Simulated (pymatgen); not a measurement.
# X-ray and neutron powder patterns of VP₄

VP₄ in the monoclinic space group C2/c; a = 5.259 Å, b = 10.997 Å, c = 5.879 Å and β = 110.9°. Both patterns were computed from this one structure by kinematic theory, for X-rays of 0.6887 Å and neutrons of 1.1545 Å (nuclear scattering alone). The axis Q = 4π sin θ/λ doesn’t depend on the wavelength, so lines of the same planes stand at the same place.

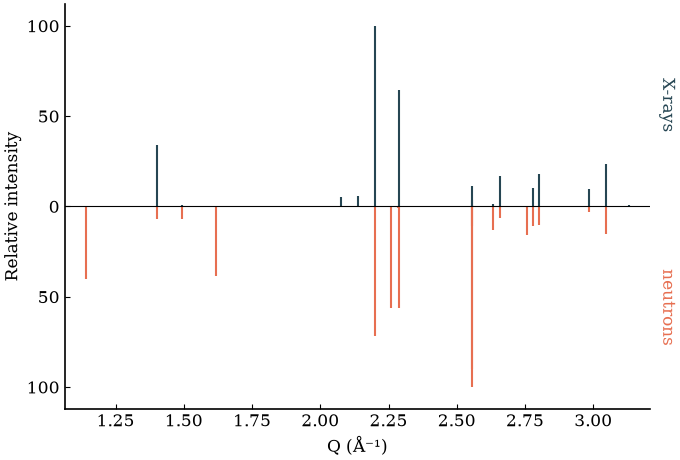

In the range that both cover, (131̄) (d = 2.856 Å) is the strongest line with X-rays and (200) (d = 2.457 Å) with neutrons. (200) goes from 11 % with X-rays to 100 % with neutrons. (131̄) goes from 100 % with X-rays to 72 % with neutrons. X-rays scatter from electrons, so V with 23 of them outweighs P with 15, and the atoms' scattering falls off towards high Q. Neutrons scatter from nuclei, without such a fall-off, and with scattering lengths that have nothing to do with the number of electrons: −0.4 fm for V and 5.1 fm for P. The negative sign of V means a phase opposite to that of the other nuclei. The X-ray pattern was computed with a B factor of 0.5 Å², the neutron pattern with the atoms at rest. Both patterns are scaled to their strongest line in the range shown; lines under about 0.5 % are missing.

Measured cost of the runs behind these results (pymatgen, VP4), all on 1 thread of Arm Neoverse V1, shared host:

| run | wall time |
| --- | --- |
| X-ray powder pattern | 1.6 s |
| neutron powder pattern | 1.6 s |
